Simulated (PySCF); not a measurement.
# Cyclopropylacetylene (C₅H₆): NMR shifts, electronic excitations and K edges in gas and solvents, part 2 of 2

PySCF 2.14.0. Atoms count from 0. Earlier steps stand in the parts before.

### 5 TDDFT and polarisability: wB97X-D/def2-SVPD

Job settings and geometry (Å):

```
{"job": {"kind": "uv", "xc": "wB97X-D", "basis": "def2-SVPD", "dynamic": true, "nstates": 6, "ntriplets": 0}, "charge": 0, "multiplicity": 1}
C      2.424423    -0.643297    -0.232755
C      1.295630    -0.436258     0.158057
C     -0.044232    -0.188518     0.617722
C     -0.789637     1.043667     0.158106
C     -1.209174    -0.298249    -0.339368
H      3.424881    -0.827232    -0.576665
H     -0.234492    -0.510635     1.647174
H     -1.416060     1.550568     0.896229
H     -0.266219     1.709941    -0.531401
H     -0.976633    -0.561477    -1.373736
H     -2.131664    -0.737925     0.047701
```

Method: TDDFT wB97X-D/def2-SVPD, vertical, gas phase, core orbitals frozen in the response.

Log:

```text
coarse grid: 9152 points
cycle   1  E = -193.7793831517  dE =  7.968e-01  |g| = 2.641e-01  |ddm| = 7.402e+00
cycle   2  E = -193.7962098579  dE = -1.683e-02  |g| = 1.433e-01  |ddm| = 1.389e+00
cycle   3  E = -193.8009969430  dE = -4.787e-03  |g| = 4.494e-02  |ddm| = 5.305e-01
cycle   4  E = -193.8013338291  dE = -3.369e-04  |g| = 2.914e-02  |ddm| = 1.718e-01
cycle   5  E = -193.8015466893  dE = -2.129e-04  |g| = 3.252e-03  |ddm| = 7.632e-02
cycle   6  E = -193.8015495094  dE = -2.820e-06  |g| = 9.950e-04  |ddm| = 1.772e-02
final grid: 88272 points
cycle   7  E = -193.8361820250  dE = -7.806e-05  |g| = 3.384e-03  |ddm| = 1.889e-01
cycle   8  E = -193.8361835338  dE = -1.509e-06  |g| = 2.666e-03  |ddm| = 1.787e-02
cycle   9  E = -193.8361852194  dE = -1.686e-06  |g| = 6.681e-04  |ddm| = 5.240e-03
cycle  10  E = -193.8361852976  dE = -7.820e-08  |g| = 4.305e-04  |ddm| = 1.998e-03
cycle  11  E = -193.8361853429  dE = -4.530e-08  |g| = 3.382e-05  |ddm| = 7.385e-04
cycle  12  E = -193.8361853433  dE = -4.193e-10  |g| = 1.174e-05  |ddm| = 1.396e-04
converged SCF energy = -193.8361853433

Static polarisability (au): isotropic 57.152, principal 46.461 48.282 76.711

Singlet excitations
state   eV       nm        f      main configurations
  1   6.2272    199.1   0.00042   H->L 0.42, H->L+2 0.25, H->L+5 0.20
  2   6.6266    187.1   0.01624   H->L+1 0.42, H-1->L 0.19, H-1->L+2 0.11
  3   6.7856    182.7   0.00100   H-1->L+1 0.72, H-1->L+4 0.17
  4   7.3912    167.7   0.05121   H->L+2 0.57, H->L 0.36
  5   7.8185    158.6   0.06460   H-1->L+2 0.51, H-1->L 0.40
  6   8.1681    151.8   0.00709   H->L+5 0.51, H->L+3 0.25, H->L+2 0.10
```

It took 21 s on 1 thread, shared host.

Frontier orbitals and where they lie:

| orbital | eV | atoms |
| --- | --- | --- |
| HOMO−3 | -11.78 | C2 30 %, C1 19 %, C4 14 % |
| HOMO−2 | -11.34 | C3 30 %, C4 30 %, C2 13 % |
| HOMO−1 | -9.56 | C0 37 %, C1 35 %, C2 7 % |
| HOMO | -9.06 | C0 35 %, C1 29 %, C2 13 % |
| LUMO | 2.36 | C0 16 %, C4 12 %, C3 12 % |
| LUMO+1 | 2.77 | C0 26 %, C1 20 %, C3 10 % |
| LUMO+2 | 2.81 | C0 46 %, C1 20 %, H5 13 % |

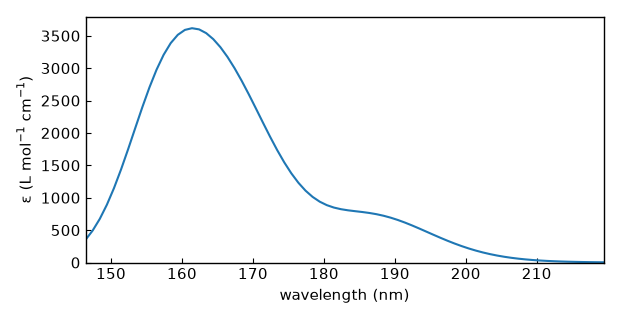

Absorption spectrum: each of the 6 states is a Gaussian band of 0.4 eV half-width at 1/e. Beyond the last state computed it falls off for lack of states.

Further results of this job:

| property | computed | measured |
| --- | --- | --- |
| dipole moment (D) | 0.95 | 0.89 |
| polarisability (Å³) | 8.47 | – |
| HOMO–LUMO gap (eV) | 11.42 | – |
| −ε(HOMO) (eV) | 9.06 | – |
| C6 with itself (au) | 1300 | – |

Measured: gas; NIST CCCBDB Release 22 (SRD 101), experimental dipoles.

### 6 Excited states and response: wB97X-D/def2-SVPD in cyclohexane

Same as in step 5 but for these lines:

```diff
@@ -1,2 +1,2 @@
-{"job": {"kind": "uv", "xc": "wB97X-D", "basis": "def2-SVPD", "dynamic": true, "nstates": 6, "ntriplets": 0}, "charge": 0, "multiplicity": 1}
+{"job": {"kind": "uv", "xc": "wB97X-D", "basis": "def2-SVPD", "solvent": "cyclohexane", "nstates": 6, "ntriplets": 0}, "charge": 0, "multiplicity": 1}
 C      2.424423    -0.643297    -0.232755
```

Level: TDDFT wB97X-D/def2-SVPD, vertical, IEF-PCM cyclohexane (non-equilibrium linear response), core orbitals frozen in the response.

Log:

```text
coarse grid: 9152 points
cycle   1  E = -193.7823922829  dE =  7.940e-01  |g| = 2.600e-01  |ddm| = 7.406e+00
cycle   2  E = -193.7987547886  dE = -1.636e-02  |g| = 1.400e-01  |ddm| = 1.327e+00
cycle   3  E = -193.8032698919  dE = -4.515e-03  |g| = 4.483e-02  |ddm| = 5.265e-01
cycle   4  E = -193.8036383976  dE = -3.685e-04  |g| = 2.661e-02  |ddm| = 1.709e-01
cycle   5  E = -193.8038172379  dE = -1.788e-04  |g| = 3.196e-03  |ddm| = 7.687e-02
cycle   6  E = -193.8038200560  dE = -2.818e-06  |g| = 9.711e-04  |ddm| = 1.758e-02
final grid: 88272 points
cycle   7  E = -193.8384253803  dE = -7.807e-05  |g| = 3.403e-03  |ddm| = 1.880e-01
cycle   8  E = -193.8384270162  dE = -1.636e-06  |g| = 2.602e-03  |ddm| = 1.784e-02
cycle   9  E = -193.8384286365  dE = -1.620e-06  |g| = 5.812e-04  |ddm| = 5.198e-03
cycle  10  E = -193.8384286954  dE = -5.888e-08  |g| = 3.956e-04  |ddm| = 1.934e-03
cycle  11  E = -193.8384287336  dE = -3.818e-08  |g| = 3.291e-05  |ddm| = 6.758e-04
cycle  12  E = -193.8384287340  dE = -4.119e-10  |g| = 1.112e-05  |ddm| = 1.445e-04
converged SCF energy = -193.8384287340

Static polarisability (au): isotropic 64.000, principal 51.936 54.031 86.031

Singlet excitations
state   eV       nm        f      main configurations
  1   6.2525    198.3   0.00051   H->L 0.40, H->L+2 0.32, H->L+5 0.15
  2   6.6321    186.9   0.02627   H->L+1 0.47, H-1->L 0.17, H-1->L+2 0.14
  3   6.8034    182.2   0.00130   H-1->L+1 0.77, H-1->L+4 0.12
  4   7.3545    168.6   0.06702   H->L+2 0.53, H->L 0.40
  5   7.7809    159.3   0.08626   H-1->L+2 0.48, H-1->L 0.44
  6   8.2691    149.9   0.00891   H->L+5 0.55, H->L+3 0.25
```

It took 20 s on 1 thread, shared host.

This run: HOMO -9.10 eV, LUMO 2.41 eV; lowest singlet 6.25 eV.

### 7 Ultraviolet spectrum: wB97X-D/def2-SVPD in tetrahydrofuran

Same as in step 6 but for these lines:

```diff
@@ -1,2 +1,2 @@
-{"job": {"kind": "uv", "xc": "wB97X-D", "basis": "def2-SVPD", "solvent": "cyclohexane", "nstates": 6, "ntriplets": 0}, "charge": 0, "multiplicity": 1}
+{"job": {"kind": "uv", "xc": "wB97X-D", "basis": "def2-SVPD", "solvent": "tetrahydrofuran", "nstates": 6, "ntriplets": 0}, "charge": 0, "multiplicity": 1}
 C      2.424423    -0.643297    -0.232755
```

Level: TDDFT wB97X-D/def2-SVPD, vertical, IEF-PCM tetrahydrofuran (non-equilibrium linear response), core orbitals frozen in the response.

Log:

```text
coarse grid: 9152 points
cycle   1  E = -193.7855030655  dE =  7.910e-01  |g| = 2.565e-01  |ddm| = 7.411e+00
cycle   2  E = -193.8014750050  dE = -1.597e-02  |g| = 1.377e-01  |ddm| = 1.279e+00
cycle   3  E = -193.8058021459  dE = -4.327e-03  |g| = 4.488e-02  |ddm| = 5.242e-01
cycle   4  E = -193.8062020095  dE = -3.999e-04  |g| = 2.435e-02  |ddm| = 1.688e-01
cycle   5  E = -193.8063539107  dE = -1.519e-04  |g| = 3.215e-03  |ddm| = 7.792e-02
cycle   6  E = -193.8063569435  dE = -3.033e-06  |g| = 9.729e-04  |ddm| = 1.802e-02
final grid: 88272 points
cycle   7  E = -193.8409315083  dE = -7.808e-05  |g| = 3.409e-03  |ddm| = 1.873e-01
cycle   8  E = -193.8409332575  dE = -1.749e-06  |g| = 2.529e-03  |ddm| = 1.794e-02
cycle   9  E = -193.8409347996  dE = -1.542e-06  |g| = 5.084e-04  |ddm| = 5.180e-03
cycle  10  E = -193.8409348472  dE = -4.756e-08  |g| = 3.519e-04  |ddm| = 1.874e-03
cycle  11  E = -193.8409348774  dE = -3.026e-08  |g| = 3.312e-05  |ddm| = 6.216e-04
cycle  12  E = -193.8409348778  dE = -4.306e-10  |g| = 1.081e-05  |ddm| = 1.499e-04
converged SCF energy = -193.8409348778

Static polarisability (au): isotropic 72.584, principal 59.639 61.857 96.254

Singlet excitations
state   eV       nm        f      main configurations
  1   6.2870    197.2   0.00044   H->L+1 0.42, H->L 0.35, H->L+5 0.11
  2   6.6625    186.1   0.02894   H->L+2 0.50, H-1->L+1 0.17, H-1->L 0.15
  3   6.8341    181.4   0.00130   H-1->L+2 0.80, H-1->L+4 0.08
  4   7.3443    168.8   0.06837   H->L 0.49, H->L+1 0.44
  5   7.7815    159.3   0.08467   H-1->L 0.51, H-1->L+1 0.41
  6   8.3871    147.8   0.00993   H->L+5 0.55, H->L+3 0.30
```

Run time: 18 s. Hardware: 1 thread, shared host.

In short: HOMO -9.16 eV, LUMO 2.43 eV; lowest singlet 6.29 eV.

### 8 K-edge absorption: BHandHLYP/aug-pcX-1+pcseg-1

Same as in step 7 but for these lines:

```diff
@@ -1,2 +1,2 @@
-{"job": {"kind": "uv", "xc": "wB97X-D", "basis": "def2-SVPD", "solvent": "tetrahydrofuran", "nstates": 6, "ntriplets": 0}, "charge": 0, "multiplicity": 1}
+{"job": {"kind": "xas", "xc": "BHandHLYP", "basis": {"default": "aug-pcX-1", "H": "pcseg-1"}}, "charge": 0, "multiplicity": 1}
 C      2.424423    -0.643297    -0.232755
```

Level: core-valence-separated TDA BHandHLYP/aug-pcX-1 H:pcseg-1, K edges, non-relativistic, gas phase.

Log:

```text
coarse grid: 9152 points
cycle   1  E = -193.8239397188  dE =  8.222e-01  |g| = 3.016e-01  |ddm| = 4.082e+00
cycle   2  E = -193.8438353386  dE = -1.990e-02  |g| = 1.652e-01  |ddm| = 8.264e-01
cycle   3  E = -193.8500197178  dE = -6.184e-03  |g| = 5.281e-02  |ddm| = 2.779e-01
cycle   4  E = -193.8504141001  dE = -3.944e-04  |g| = 3.564e-02  |ddm| = 1.054e-01
cycle   5  E = -193.8507251845  dE = -3.111e-04  |g| = 3.163e-03  |ddm| = 3.690e-02
cycle   6  E = -193.8507273425  dE = -2.158e-06  |g| = 1.051e-03  |ddm| = 6.100e-03
final grid: 88272 points
cycle   7  E = -193.8883850581  dE = -6.078e-05  |g| = 2.616e-03  |ddm| = 4.067e-02
cycle   8  E = -193.8883851590  dE = -1.009e-07  |g| = 2.232e-03  |ddm| = 6.737e-03
cycle   9  E = -193.8883862948  dE = -1.136e-06  |g| = 6.277e-04  |ddm| = 2.799e-03
cycle  10  E = -193.8883863665  dE = -7.168e-08  |g| = 3.355e-04  |ddm| = 9.238e-04
cycle  11  E = -193.8883863930  dE = -2.645e-08  |g| = 3.235e-05  |ddm| = 3.773e-04
cycle  12  E = -193.8883863933  dE = -3.157e-10  |g| = 9.540e-06  |ddm| = 6.479e-05
converged SCF energy = -193.8883863933

C K edge
   eV          f      from atoms
  283.505   0.06338   C0
  283.709   0.05129   C1
  283.788   0.08903   C0 C1
  283.830   0.02432   C1 C0
  285.667   0.00867   C0
  285.919   0.01158   C3 C4
  285.929   0.00963   C4 C3
  286.153   0.00238   C3 C4
  286.163   0.08520   C4 C3
  286.263   0.01289   C2
  286.343   0.00401   C3 C4
  286.355   0.03442   C4 C3
  286.418   0.00557   C1 C0
  286.476   0.00197   C0 C1
  286.666   0.01818   C2
  286.875   0.00512   C0
  286.902   0.00357   C0
  286.985   0.00151   C3 C4
  286.987   0.00085   C4 C3
  287.123   0.00683   C3 C4
  287.132   0.00465   C4 C3
  287.138   0.00027   C1
  287.162   0.00196   C1
  287.230   0.00195   C1
```

Run time: 17 s. Hardware: 1 thread, shared host.

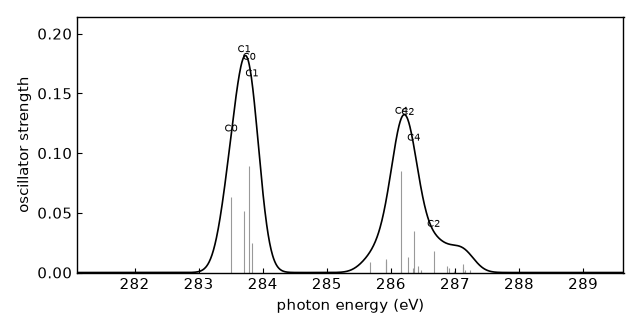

The C K edge. Lines are broadened to a width of 0.40 eV (Gaussian).

### 9 Comparing the runs: NMR shifts

Shifts (ppm) of some atoms, chosen among heavy atoms and hydrogens apart, means over like atoms, with basis size and wall time:

| run | C1 | C0 | C3 | C2 | H5 | H6 | H7 | functions | time |
| --- | --- | --- | --- | --- | --- | --- | --- | --- | --- |
| PBE0/pcSseg-1 in cyclohexane | 92.1 | 69.5 | 10.9 | 0.9 | 1.73 | 1.17 | 0.76 | 115 | 14 s |
| PBE0/pcSseg-1 in tetrahydrofuran | 93.6 | 69.8 | 11.2 | 0.9 | 1.90 | 1.25 | 0.86 | 115 | 12 s |

The continuum's effect on the ground state:

| solvent | ε | polarisation energy (Eh) | μ (D) |
| --- | --- | --- | --- |
| cyclohexane | 2.02 | -0.0024 | 1.07 |
| tetrahydrofuran | 7.43 | -0.0053 | 1.22 |

### 10 Comparing the runs: electronic excitations

Excitations and ground-state properties, with basis size and wall time:

| run | lowest singlet (eV) | brightest (eV) | f | gap (eV) | α (Å³) | μ (D) | functions | time |
| --- | --- | --- | --- | --- | --- | --- | --- | --- |
| wB97X-D/def2-SVPD | 6.23 | 7.82 | 0.065 | 11.42 | 8.47 | 0.95 | 148 | 21 s |
| wB97X-D/def2-SVPD in cyclohexane | 6.25 | 7.78 | 0.086 | 11.51 | 9.48 | 1.09 | 148 | 20 s |
| wB97X-D/def2-SVPD in tetrahydrofuran | 6.29 | 7.78 | 0.085 | 11.59 | 10.76 | 1.24 | 148 | 18 s |

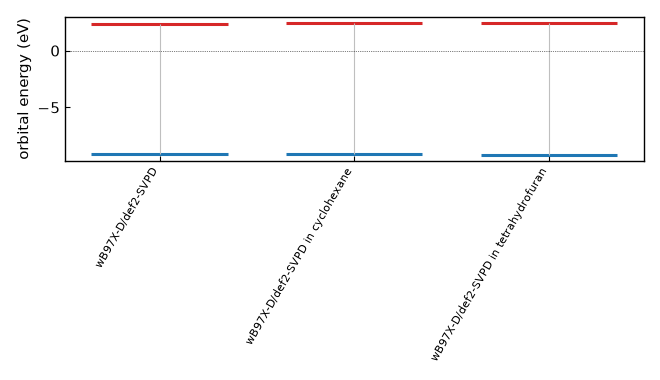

HOMO (blue) and LUMO (red) run by run.

The continuum's effect on the ground state:

| solvent | ε | polarisation energy (Eh) | μ (D) |
| --- | --- | --- | --- |
| cyclohexane | 2.02 | -0.0024 | 1.09 |
| tetrahydrofuran | 7.43 | -0.0053 | 1.24 |

### 11 Results

This closing draws on all 2 parts.

| quantity | value |
| --- | --- |
| point group | Cs |
| rotational constants (main isotopes) | 15.97, 3.33, 3.16 GHz |
| 13C shifts against TMS (PBE0/pcSseg-1, cyclohexane, means over atoms taken as alike) | 92.1, 69.5, 10.9, 0.9 ppm |
| 1H shifts against TMS (PBE0/pcSseg-1, cyclohexane, means over atoms taken as alike) | 1.73, 1.17, 0.76, 0.67 ppm |
| lowest singlet (wB97X-D/def2-SVPD) | 6.23 eV (199 nm), f = 0.000 |
| brightest single state of those computed | state 5, 7.82 eV, f = 0.065 |
| C K edge | first line 283.50 eV, strongest 283.79 eV (f = 0.089) |
| range of the shift of C1 | 92.1 to 93.6 ppm |
| range of the lowest singlet | 6.23 to 6.29 eV |

**Reading.** Relaxing lowered the energy by 0.047 eV in 3 steps; the close pair that moved most is C0–H5, from 1.049 to 1.074 Å. At PBE0/pcSseg-1: The widest tensor belongs to C1: span 307 ppm, with a paramagnetic part of -163 ppm. The lowest singlet, at 6.23 eV, is HOMO→LUMO 0.42, HOMO→LUMO+2 0.25 and is dark; of the 6 states computed, the strongest absorption comes from state 5 at 7.82 eV. The dipole moment, 0.95 D, compares with 0.89 D measured (one conformer here). At the C edge the strongest single line lifts a 1s electron of C0 into several orbitals, led by LUMO+5 (weight 0.44), 0.3 eV above the first line. Absolute edge energies from this method are off by several eV; spacings are better. In ppm, C1 moves most: its shift spreads over 1.5 ppm, from 92.1 (PBE0/pcSseg-1 in cyclohexane) to 93.6 (PBE0/pcSseg-1 in tetrahydrofuran). Part of that comes from the computed reference. The continuum holds electrostatics alone: no hydrogen bonds to the solvent, and the gas-phase geometry is kept. The lowest singlet runs from 6.23 eV (wB97X-D/def2-SVPD) to 6.29 eV (wB97X-D/def2-SVPD in tetrahydrofuran), while the orbital gap spans 11.42 to 11.59 eV. The lowest state need not be the same one in every run.
